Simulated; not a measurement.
**TiGa4Se: what a guessed cell relaxes into**

The task: take a trial cell of TiGa4Se to zero force and stress.

Computed with an electronic-structure code (DFT PBE, scalar-relativistic, plane waves, PAW, unless a step's input says otherwise).

### Step 1. Starting point

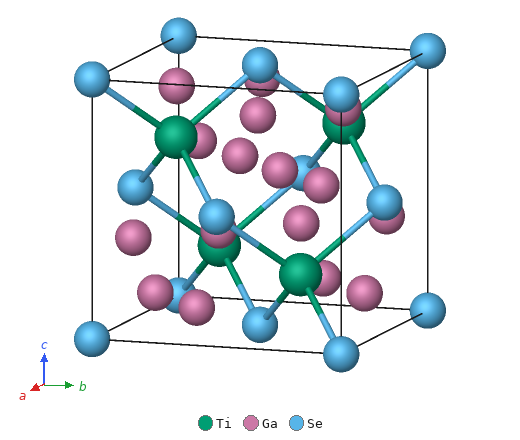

The starting structure, seen slightly off an axis (titanium teal, gallium pink, selenium blue). Atoms on the faces are drawn again on the opposite ones. The cell drawn here is the conventional one.

Structure file:

```
CELL_PARAMETERS angstrom
0.00000 3.86812 3.86812
3.86812 0.00000 3.86812
3.86812 3.86812 0.00000
ATOMIC_POSITIONS crystal
Ti 0.75000 0.75000 0.75000
Ga 0.86861 0.37713 0.37713
Ga 0.37713 0.37713 0.37713
Ga 0.37713 0.86861 0.37713
Ga 0.37713 0.37713 0.86861
Se 0.00000 0.00000 0.00000
```

Recipe of the guess: species swapped into a database cell of NdMgCu4 (F-43m, No. 216), with Se on the Nd sites, Ti on the Mg sites and Ga on the Cu sites. Lengths come from tabulated atomic sizes and are only a guess.

### Step 2. The guess as it stands, on a coarse mesh

input.yaml reads:

```yaml
crystal:
  lattice:
    - [0.0, 3.86811793, 3.86811793]
    - [3.86811793, 0.0, 3.86811793]
    - [3.86811793, 3.86811793, 0.0]
  atoms:
    - { symbol: Ti, position: [0.75, 0.75, 0.75], spin: 1.0 }
    - { symbol: Ga, position: [0.86860982, 0.37713006, 0.37713006] }
    - { symbol: Ga, position: [0.37713006, 0.37713006, 0.37713006] }
    - { symbol: Ga, position: [0.37713006, 0.86860982, 0.37713006] }
    - { symbol: Ga, position: [0.37713006, 0.37713006, 0.86860982] }
    - { symbol: Se, position: [0.0, 0.0, 0.0] }
basis:
  ecutwfc: 420
kpoints:
  mp_grid: { grid: [4, 4, 4] }
hamiltonian:
  xc: pbe
scf:
  occupations: { method: gaussian, width: 0.1 }
  lower_state_search: "off"
output:
  forces: true
  stress: true
  eigenvalues: true
  populations: true
magnetization:
  spin_polarized: true
```

Launch:

```sh
$ dft run input.yaml --threads 1 --pin off --max-ram 2560MiB --backend cpu --events-out ev --progress --plain --runs-dir out
```

Log, shortened:

```text
[...]
SCF converged after 25 iterations
Magnetization: -0.0000 μB (40.0000 up, 40.0000 down)
Absolute magnetization: 0.0000 μB (∫|ρ↑−ρ↓|, with the PAW one-centre terms)
Spin contamination: 0.0000 ħ² per cell (⟨S²⟩ above its minimum at these occupations)
Per-site moments (μB) at R_I (Å): [(-1.6017684793656834e-5, 1.3210018777118009), (4.918009266925415e-8, 1.109032554231654), (4.918009249044717e-8, 1.109032554231654), (4.9180092121653007e-8, 1.109032554231654), (4.9180092784685615e-8, 1.109032554231654), (-1.8113372016207943e-6, 1.325100731906313)]
Free energy (F): -23100.552487 eV
[...]
E sigma→0 (E₀):  -23100.538165 eV
Entropy (-TS):   -0.028645 eV (-4.774 meV/atom)
[...]
  atom   4  Ga     0.07810884    -0.07810884     0.07810884
  atom   5  Ga     0.07810884     0.07810884    -0.07810884
  atom   6  Se     0.00000000    -0.00000000     0.00000000
[...]
--- Stress (GPa, compression-positive) ---
       -4.971999      -0.000000      -0.000000
        0.000000      -4.971999       0.000000
       -0.000000       0.000000      -4.971999
  P = ⅓ Tr σ = -4.9720 GPa (-49.720 kbar)
--- Band table (eV; the first three rows and the last of 16) ---
[...]
--- Löwdin populations: 6 sites ---
  site symbol       q [e]    m [muB]
     0     Ti     11.0999    -0.0000
     1     Ga     13.1538     0.0000
     2     Ga     13.1538     0.0000
     3     Ga     13.1538     0.0000
     4     Ga     13.1538     0.0000
     5     Se     16.0608    -0.0000
  spilling = 0.002803 (of n_electrons = 80.000000)
```

It took 47 s on 1 thread of Arm Neoverse N1, shared host; peak memory 0.41 GiB.

Site by site:

```csv
atom,Löwdin electrons
Ti1,11.10
Ga2,13.15
Ga3,13.15
Ga4,13.15
Ga5,13.15
Se6,16.06
```

The Löwdin counts miss 0.23 of the 80 electrons, which the atomic orbitals do not span, so they are no charges.

From the probe: pressure -5.0 GPa, largest force 0.14 eV/Å, gap on this mesh none (metal). A cheap, loose relaxation comes first.

[end of part 1 of 3]
